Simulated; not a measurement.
# BS+ (triplet): correlated methods under varied settings at distance B1–S2 = 1.509 Å

Aim: run BS+ (triplet) at one geometry under a spread of methods and options, and see what each costs and gives.

The runs use an electronic-structure code, Gaussian basis; the settings change from run to run.

13 further runs of the same task are left out: 1 for a mislabelled method, 10 that didn't finish, 2 set aside as unsound or not needed.

### 1 The system

The geometry derives from a PBE0/def2-TZVP stationary point (not a proven minimum). One bond is set to the value named and the two fragments are kept rigid.

2 atoms, charge 1, spin multiplicity 3.

Atoms are counted from 1 here; the program's logs count them from 0.

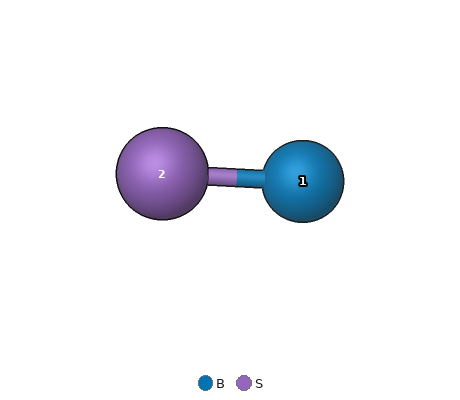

The structure; boron blue, sulfur purple; atoms are numbered from 1 in the order of the file.

### 2 MP2 on UHF/cc-pVDZ

The input, in.yaml:

```yaml
crystal:
  periodic: [false, false, false]
  atoms:
    - {symbol: B, position_ang: [0.000000, 0.000000, 0.000000]}
    - {symbol: S, position_ang: [0.000000, 0.000000, 1.509000]}
basis:
  gaussian: {orbitals: cc-pVDZ}
total_charge: 1
magnetization: {spin_polarized: true, initial_magnetization: 2}
correlation: {method: mp2, electrons: valence}
```

Started as:

```sh
> dft run in.yaml --threads 1 --pin off --events-out ev --progress --plain --max-ram 2393MiB
```

What it wrote:

```text
Functional definition: HF
  name "HF"
  cite "Fock, Z. Phys. 61, 126 (1930) doi:10.1007/BF01340294"
  parent pbe
  exchange = exact_x
  correlation = 0
327 factors; integrals over basis functions are off by at most 6.9e-4 eV
mean field evaluation 1: about -11475.5404 eV, gradient 1.0e1 eV
mean field evaluation 2: about -11475.8776 eV, gradient 1.0e1 eV
mean field evaluation 4: about -11477.0395 eV, gradient 2.0e0 eV
mean field evaluation 8: about -11477.1429 eV, gradient 3.5e-1 eV
mean field evaluation 16: about -11477.1495 eV, gradient 2.9e-5 eV
mean field evaluation 32: about -11477.1360 eV, gradient 3.9e-1 eV
mean field -11477.14945815 eV, -421.7774630957 hartree, gradient 2.2e-6 eV, S^2 2.015255; 2 other end points of the search recorded, 0 dependent functions left out
6 core orbitals not correlated: weight in the atoms' cores, before any rotation towards them, 1.000 or more for the frozen orbitals, at most 0.000 for the correlated occupied ones
reference -11477.14945815 eV, -421.7774630957 hartree; 5, 3 occupied and 21, 23 virtual orbitals, 327 factors
second order -3.64903412 eV of doubles, -0.00000000 eV of singles
Total energy: -11480.79849227 eV, -421.9115626263 hartree
```

Wall time 0.27 s (1 thread of Arm Neoverse V1, shared host).

From the report: ⟨S²⟩ of the determinant 2.015 (pure triplet: 2.00).

### 3 BCCD/def2-mTZVP

The input, in.yaml:

```yaml
crystal:
  periodic: [false, false, false]
  atoms:
    - {symbol: B, position_ang: [0.000000, 0.000000, 0.000000]}
    - {symbol: S, position_ang: [0.000000, 0.000000, 1.509000]}
basis:
  gaussian: {orbitals: def2-mTZVP}
total_charge: 1
magnetization: {spin_polarized: true, initial_magnetization: 2}
hamiltonian: {xc: {name: r2SCAN}}
correlation: {method: bccd, electrons: outside_noble_gas}
scf: {omitted_lower_state_checks: [cluster_reference]}
```

The command is unchanged.

What it wrote:

```text
Functional definition: r2SCAN
  name "r2SCAN"
  cite "Furness, Kaplan, Ning, Perdew & Sun, J. Phys. Chem. Lett. 11, 8208 (2020) doi:10.1021/acs.jpclett.0c02405"
  cite "Furness, Kaplan, Ning, Perdew & Sun, J. Phys. Chem. Lett. 11, 9248 (2020) doi:10.1021/acs.jpclett.0c03077"
  parent r2scan
  parameter k0 = 0.174
  parameter k1 = 0.065
  parameter a1 = 4.9479
  exchange = r2scan_x(k0 = k0, k1 = k1, a1 = a1)
  correlation = r2scan_c
these checks for a lower state are left out or cut short: cluster_reference
367 factors; integrals over basis functions are off by at most 9.8e-4 eV
mean field evaluation 1: about -11494.9541 eV, gradient 1.8e1 eV
mean field evaluation 2: about -11494.9449 eV, gradient 1.8e1 eV
mean field evaluation 4: about -11496.7513 eV, gradient 4.6e-1 eV
mean field evaluation 8: about -11496.7537 eV, gradient 2.9e-2 eV
mean field evaluation 16: about -11496.7537 eV, gradient 4.1e-6 eV
mean field -11496.75369558 eV, -422.4979055330 hartree, gradient 4.1e-6 eV, S^2 2.008265; 2 other end points of the search recorded, 0 dependent functions left out
6 core orbitals not correlated: weight in the atoms' cores, before any rotation towards them, 1.000 or more for the frozen orbitals, at most 0.000 for the correlated occupied ones
reference -11477.09627840 eV, -421.7755087761 hartree; 5, 3 occupied and 30, 32 virtual orbitals, 367 factors
second order -4.07474742 eV of doubles, -0.12061303 eV of singles
cycle   1  -4.47828817 eV  change   -2.9e-1 eV  update   6.0e-2
cycle   2  -4.60823221 eV  change   -1.3e-1 eV  update   2.2e-2
cycle   3  -4.66074120 eV  change   -5.3e-2 eV  update   1.3e-2
cycle   4  -4.66410459 eV  change   -3.4e-3 eV  update   5.5e-3
cycle   5  -4.66538182 eV  change   -1.3e-3 eV  update   2.5e-3
cycle   6  -4.66567357 eV  change   -2.9e-4 eV  update   9.7e-4
cycle   7  -4.66594823 eV  change   -2.7e-4 eV  update   4.0e-4
cycle   8  -4.66593350 eV  change    1.5e-5 eV  update   1.6e-4
cycle   9  -4.66591526 eV  change    1.8e-5 eV  update   5.8e-5
cycle  10  -4.66592007 eV  change   -4.8e-6 eV  update   2.5e-5
cycle  11  -4.66591928 eV  change    7.9e-7 eV  update   1.0e-5
cycle  12  -4.66591718 eV  change    2.1e-6 eV  update   4.1e-6
Total energy: -11481.76219559 eV, -421.9469780698 hartree
Checks for a lower state left out: cluster_reference
```

Run time: 3 s. Hardware: 1 thread of Arm Neoverse V1, shared host.

From the report: ⟨S²⟩ of the determinant 2.008 (pure triplet: 2.00); correlation -4.6659 eV; largest double amplitude 0.07.

### 4 BCCD(T)/6-31G

The input, in.yaml:

```yaml
crystal:
  periodic: [false, false, false]
  atoms:
    - {symbol: B, position_ang: [0.000000, 0.000000, 0.000000]}
    - {symbol: S, position_ang: [0.000000, 0.000000, 1.509000]}
basis:
  gaussian: {orbitals: 6-31G}
total_charge: 1
magnetization: {spin_polarized: true, initial_magnetization: 2}
hamiltonian: {xc: {name: PBE0}}
correlation: {method: bccd_t, electrons: valence, diis_vectors: 4}
accuracy: high
output: {forces: true}
```

Same command.

What it wrote:

```text
Functional definition: PBE0
  name "PBE0"
  cite "Adamo & Barone, J. Chem. Phys. 110, 6158 (1999) doi:10.1063/1.478522"
  cite "Perdew, Burke & Ernzerhof, Phys. Rev. Lett. 77, 3865 (1996) doi:10.1103/PhysRevLett.77.3865"
  parent pbe
  parameter a = 0.25
  parameter kappa = 0.804
  parameter beta = 0.06672455060314922
  exchange = (1 - a)*pbe_x(kappa = kappa, mu = beta*pi^2/3) + a*exact_x
  correlation = pbe_c(beta = beta)
451 factors; integrals over basis functions are off by at most 3.8e-9 eV
mean field evaluation 1: about -11489.8933 eV, gradient 1.2e1 eV
mean field evaluation 2: about -11489.9679 eV, gradient 1.2e1 eV
mean field evaluation 4: about -11490.9954 eV, gradient 1.5e0 eV
mean field evaluation 8: about -11491.0185 eV, gradient 1.7e-2 eV
mean field evaluation 16: about -11491.0185 eV, gradient 6.1e-7 eV
mean field -11491.01854048 eV, -422.2871424707 hartree, gradient 4.1e-8 eV, S^2 2.004982; 0 other end points of the search recorded, 0 dependent functions left out
6 core orbitals not correlated: weight in the atoms' cores, before any rotation towards them, 1.000 or more for the frozen orbitals, at most 0.000 for the correlated occupied ones
reference -11474.74604063 eV, -421.6891391310 hartree; 5, 3 occupied and 11, 13 virtual orbitals, 451 factors
second order -1.91845942 eV of doubles, -0.10965014 eV of singles
cycle   1  -2.08546679 eV  change   -6.4e-2 eV  update   7.8e-2
cycle   2  -2.20145725 eV  change   -1.2e-1 eV  update   2.6e-2
cycle   3  -2.25516516 eV  change   -5.4e-2 eV  update   1.6e-2
cycle   4  -2.26266130 eV  change   -7.5e-3 eV  update   6.4e-3
cycle   5  -2.26577847 eV  change   -3.1e-3 eV  update   2.8e-3
cycle   6  -2.26652141 eV  change   -7.4e-4 eV  update   1.1e-3
cycle   7  -2.26701041 eV  change   -4.9e-4 eV  update   5.1e-4
cycle   8  -2.26697084 eV  change    4.0e-5 eV  update   2.3e-4
cycle   9  -2.26713368 eV  change   -1.6e-4 eV  update   1.2e-4
cycle  10  -2.26709101 eV  change    4.3e-5 eV  update   5.6e-5
cycle  11  -2.26711783 eV  change   -2.7e-5 eV  update   3.1e-5
cycle  12  -2.26711883 eV  change   -1.0e-6 eV  update   1.7e-5
cycle  13  -2.26712827 eV  change   -9.4e-6 eV  update   8.0e-6
cycle  14  -2.26713468 eV  change   -6.4e-6 eV  update   3.9e-6
cycle  15  -2.26713518 eV  change   -4.9e-7 eV  update   1.5e-6
cycle  16  -2.26713621 eV  change   -1.0e-6 eV  update   7.0e-7
cycle  17  -2.26713587 eV  change    3.3e-7 eV  update   2.8e-7
cycle  18  -2.26713591 eV  change   -3.5e-8 eV  update   1.4e-7
cycle  19  -2.26713582 eV  change    8.9e-8 eV  update   6.4e-8
cycle  20  -2.26713587 eV  change   -4.8e-8 eV  update   4.1e-8
cycle  21  -2.26713587 eV  change   -3.4e-9 eV  update   2.5e-8
cycle  22  -2.26713532 eV  change    5.5e-7 eV  update   1.5e-7
cycle  23  -2.26713542 eV  change   -9.1e-8 eV  update   7.2e-8
cycle  24  -2.26713538 eV  change    3.4e-8 eV  update   3.4e-8
cycle  25  -2.26713538 eV  change    2.7e-9 eV  update   1.5e-8
cycle  26  -2.26713537 eV  change    6.5e-9 eV  update   5.9e-9
cycle  27  -2.26713537 eV  change    2.8e-9 eV  update   2.3e-9
cycle  28  -2.26713537 eV  change   9.0e-10 eV  update  8.2e-10
cycle  29  -2.26713537 eV  change   3.4e-10 eV  update  4.1e-10
perturbative correction -0.10780149 eV, -0.0039616318 hartree
the calculation of the forces begins
Total energy: -11477.12097749 eV, -421.7764164508 hartree
Atom 0 at     0.000000     0.000000     0.000000 Å, force     0.000000     0.000000   -13.205187 eV/Å
Atom 1 at     0.000000     0.000000     1.509000 Å, force    -0.000000     0.000000    13.205187 eV/Å
Dipole moment:    -0.000000     0.000000    -0.367415 e Å
```

Run time: 3.6 s. Hardware: 1 thread of Arm Neoverse V1, shared host.

From the report: ⟨S²⟩ of the determinant 2.005 (pure triplet: 2.00); correlation -2.3749 eV; largest double amplitude 0.09.

### 5 NEVPT2(6,7)/def2-SVP

The input, in.yaml:

```yaml
crystal:
  periodic: [false, false, false]
  atoms:
    - {symbol: B, position_ang: [0.000000, 0.000000, 0.000000]}
    - {symbol: S, position_ang: [0.000000, 0.000000, 1.509000]}
basis:
  gaussian: {orbitals: def2-SVP}
total_charge: 1
magnetization: {spin_polarized: false, initial_magnetization: 2}
correlation: {method: sc_nevpt2, electrons: outside_noble_gas, active_space: {window: {electrons: 6, orbitals: 7}}}
scf: {lower_state_search: light}
output: {forces: true}
```

Same command.

What it wrote:

```text
Functional definition: HF
  name "HF"
  cite "Fock, Z. Phys. 61, 126 (1930) doi:10.1007/BF01340294"
  parent pbe
  exchange = exact_x
  correlation = 0
304 factors; integrals over basis functions are off by at most 1.3e-3 eV
mean field evaluation 1: about -11471.8652 eV, gradient 1.0e1 eV
mean field evaluation 2: about -11471.9363 eV, gradient 1.1e1 eV
mean field evaluation 4: about -11472.9434 eV, gradient 1.6e0 eV
mean field evaluation 8: about -11472.9704 eV, gradient 8.8e-2 eV
mean field evaluation 16: about -11472.9699 eV, gradient 2.5e-2 eV
mean field -11472.97055770 eV, -421.6238913368 hartree, gradient 5.4e-6 eV, S^2 2.000000; 2 other end points of the search recorded, 0 dependent functions left out
reference -11472.97055770 eV, -421.6238913368 hartree; 11, 9 occupied and 21, 23 virtual orbitals, 304 factors
state -11474.41853675 eV, -421.6771035855 hartree
state -11474.41853675 eV, -421.6771035855 hartree; corrected -11477.05253910 eV, -421.7739013861 hartree
the calculation of the forces begins
Total energy: -11477.05253910 eV, -421.7739013861 hartree
Atom 0 at     0.000000     0.000000     0.000000 Å, force    -0.000000    -0.000000   -10.846420 eV/Å
Atom 1 at     0.000000     0.000000     1.509000 Å, force     0.000000    -0.000000    10.846420 eV/Å
Dipole moment:    -0.000000    -0.000000    -0.312692 e Å
```

Run time: 1.7 s. Hardware: 1 thread of Arm Neoverse V1, shared host.

From the report: 304 determinants; active occupations 1.97, 1.96, 1.00, 0.99, 0.04, 0.02, 0.02.

### 6 CCSD on ROHF/def2-SVPD

The input, in.yaml:

```yaml
crystal:
  periodic: [false, false, false]
  atoms:
    - {symbol: B, position_ang: [0.000000, 0.000000, 0.000000]}
    - {symbol: S, position_ang: [0.000000, 0.000000, 1.509000]}
basis:
  gaussian: {orbitals: def2-SVPD, point_charges: [{charge: 0.50, position_ang: [4.145, 0.579, -0.609]}]}
total_charge: 1
magnetization: {spin_polarized: false, initial_magnetization: 2}
correlation: {method: ccsd, electrons: all}
```

Same command.

What it wrote:

```text
Functional definition: HF
  name "HF"
  cite "Fock, Z. Phys. 61, 126 (1930) doi:10.1007/BF01340294"
  parent pbe
  exchange = exact_x
  correlation = 0
446 factors; integrals over basis functions are off by at most 1.2e-3 eV
mean field evaluation 1: about -11470.3473 eV, gradient 1.1e1 eV
mean field evaluation 2: about -11470.3941 eV, gradient 1.1e1 eV
mean field evaluation 4: about -11471.4739 eV, gradient 1.7e0 eV
mean field evaluation 8: about -11471.5049 eV, gradient 1.1e-1 eV
mean field evaluation 16: about -11470.3474 eV, gradient 1.1e1 eV
mean field evaluation 32: about -11471.5051 eV, gradient 2.8e-2 eV
mean field evaluation 64: about -11471.4537 eV, gradient 6.4e-2 eV
mean field evaluation 96: about -11468.5206 eV, gradient 1.9e-3 eV
mean field evaluation 128: about -11468.5132 eV, gradient 7.8e-1 eV
mean field evaluation 160: about -11471.5052 eV, gradient 4.0e-4 eV
mean field evaluation 192: about -11471.3805 eV, gradient 4.3e-1 eV
mean field -11471.50519017 eV, -421.5700400734 hartree, gradient 2.8e-6 eV, S^2 2.000000; 7 other end points of the search recorded, 0 dependent functions left out
mean field evaluation 224: about -11471.6088 eV, gradient 1.8e-1 eV
determinant -11471.50519017 eV, -421.5700400734 hartree, with singles and doubles -11476.43040568 eV, -421.7510384050 hartree
determinant -11471.45377685 eV, -421.5681506687 hartree, with singles and doubles -11476.38137804 eV, -421.7492366724 hartree
determinant -11468.52060993 eV, -421.4603587726 hartree, with singles and doubles -11473.87284636 eV, -421.6570498335 hartree
determinant -11471.50519017 eV, -421.5700400734 hartree, with singles and doubles -11476.43983539 eV, -421.7513849402 hartree
determinant -11471.45377685 eV, -421.5681506687 hartree, with singles and doubles -11476.39087300 eV, -421.7495856055 hartree
reference -11471.50519017 eV, -421.5700400734 hartree; 11, 9 occupied and 36, 38 virtual orbitals, 446 factors
second order -4.24334456 eV of doubles, -0.06258099 eV of singles
cycle   1  -4.93464598 eV  change   -7.6e-7 eV  update   4.1e-6
Total energy: -11476.43983615 eV, -421.7513849682 hartree
```

Wall time 6 s (1 thread of Arm Neoverse V1, shared host).

From the report: correlation -4.9346 eV; T1 0.014; largest double amplitude 0.07.

### 7 CCSD(T) on UHF/cc-pVTZ

The input, in.yaml:

```yaml
crystal:
  periodic: [false, false, false]
  atoms:
    - {symbol: B, position_ang: [0.000000, 0.000000, 0.000000]}
    - {symbol: S, position_ang: [0.000000, 0.000000, 1.509000]}
basis:
  gaussian: {orbitals: cc-pVTZ, fitting: {mean_field: def2-universal-jkfit}}
total_charge: 1
magnetization: {spin_polarized: true, initial_magnetization: 2}
correlation: {method: ccsd_t, electrons: outside_noble_gas, diis_vectors: 1}
accuracy: high
output: {forces: true}
```

Launched as before.

What it wrote:

```text
Functional definition: HF
  name "HF"
  cite "Fock, Z. Phys. 61, 126 (1930) doi:10.1007/BF01340294"
  parent pbe
  exchange = exact_x
  correlation = 0
203 factors; integrals over basis functions are off by at most 2.8e-1 eV
mean field evaluation 1: about -11476.4443 eV, gradient 1.2e1 eV
mean field evaluation 2: about -11477.4680 eV, gradient 4.4e0 eV
mean field evaluation 4: about -11477.7591 eV, gradient 8.2e-1 eV
mean field evaluation 8: about -11477.7829 eV, gradient 4.4e-6 eV
mean field evaluation 16: about -11476.9898 eV, gradient 8.8e0 eV
mean field evaluation 32: about -11477.7829 eV, gradient 3.1e-3 eV
mean field evaluation 64: about -11474.7785 eV, gradient 1.4e-2 eV
mean field -11477.78288629 eV, -421.8007411505 hartree, gradient 6.0e-9 eV, S^2 2.019713; 3 other end points of the search recorded, 0 dependent functions left out
determinant -11477.78288629 eV, -421.8007411505 hartree, with singles and doubles -11483.29845147 eV, -422.0034344323 hartree
determinant -11474.77854483 eV, -421.6903336384 hartree, with singles and doubles -11480.62286694 eV, -421.9051085145 hartree
6 core orbitals not correlated: weight in the atoms' cores, before any rotation towards them, 1.000 or more for the frozen orbitals, at most 0.000 for the correlated occupied ones
reference -11477.78288629 eV, -421.8007411505 hartree; 5, 3 occupied and 53, 55 virtual orbitals, 203 factors
second order -4.77606010 eV of doubles, -0.00000000 eV of singles
cycle   1  -5.48029491 eV  change   -2.7e-1 eV  update   1.8e-2
cycle   2  -5.49534416 eV  change   -1.5e-2 eV  update   5.3e-3
cycle   3  -5.49657288 eV  change   -1.2e-3 eV  update   2.5e-3
cycle   4  -5.49908078 eV  change   -2.5e-3 eV  update   1.2e-3
cycle   5  -5.49931555 eV  change   -2.3e-4 eV  update   6.9e-4
cycle   6  -5.49994042 eV  change   -6.2e-4 eV  update   3.3e-4
cycle   7  -5.49993540 eV  change    5.0e-6 eV  update   2.0e-4
cycle   8  -5.50010669 eV  change   -1.7e-4 eV  update   1.1e-4
cycle   9  -5.50010921 eV  change   -2.5e-6 eV  update   6.9e-5
cycle  10  -5.50016663 eV  change   -5.7e-5 eV  update   3.8e-5
cycle  11  -5.50016726 eV  change   -6.4e-7 eV  update   2.4e-5
cycle  12  -5.50018599 eV  change   -1.9e-5 eV  update   1.4e-5
cycle  13  -5.50018687 eV  change   -8.7e-7 eV  update   8.8e-6
cycle  14  -5.50019370 eV  change   -6.8e-6 eV  update   5.2e-6
cycle  15  -5.50019386 eV  change   -1.6e-7 eV  update   3.2e-6
cycle  16  -5.50019614 eV  change   -2.3e-6 eV  update   1.9e-6
cycle  17  -5.50019618 eV  change   -4.2e-8 eV  update   1.2e-6
cycle  18  -5.50019698 eV  change   -7.9e-7 eV  update   7.3e-7
cycle  19  -5.50019706 eV  change   -8.3e-8 eV  update   4.5e-7
cycle  20  -5.50019733 eV  change   -2.7e-7 eV  update   2.7e-7
cycle  21  -5.50019735 eV  change   -2.3e-8 eV  update   1.7e-7
cycle  22  -5.50019744 eV  change   -8.7e-8 eV  update   1.0e-7
cycle  23  -5.50019745 eV  change   -5.5e-9 eV  update   6.2e-8
cycle  24  -5.50019747 eV  change   -2.7e-8 eV  update   4.1e-8
cycle  25  -5.50019748 eV  change   -5.9e-9 eV  update   3.3e-8
cycle  26  -5.50019748 eV  change  -7.9e-10 eV  update   2.3e-8
cycle  27  -5.50019755 eV  change   -6.6e-8 eV  update   4.8e-8
cycle  28  -5.50019756 eV  change   -1.6e-8 eV  update   2.2e-8
cycle  29  -5.50019757 eV  change   -1.3e-8 eV  update   1.1e-8
cycle  30  -5.50019758 eV  change   -6.0e-9 eV  update   6.2e-9
cycle  31  -5.50019758 eV  change   -2.7e-9 eV  update   2.6e-9
cycle  32  -5.50019758 eV  change  -2.1e-11 eV  update  9.3e-10
perturbative correction -0.26647533 eV, -0.0097927877 hartree
the calculation of the forces begins
Total energy: -11483.54955920 eV, -422.0126624712 hartree
Atom 0 at     0.000000     0.000000     0.000000 Å, force     0.000000    -0.000000   -10.274261 eV/Å
Atom 1 at     0.000000     0.000000     1.509000 Å, force    -0.000000     0.000000    10.274261 eV/Å
Dipole moment:     0.000000     0.000000    -0.296097 e Å
```

Wall time 9 s (1 thread of Arm Neoverse V1, shared host); peak memory 0.26 GiB.

From the report: ⟨S²⟩ of the determinant 2.020 (pure triplet: 2.00); correlation -5.7667 eV; T1 0.020; largest double amplitude 0.07.

[end of part 1 of 2]
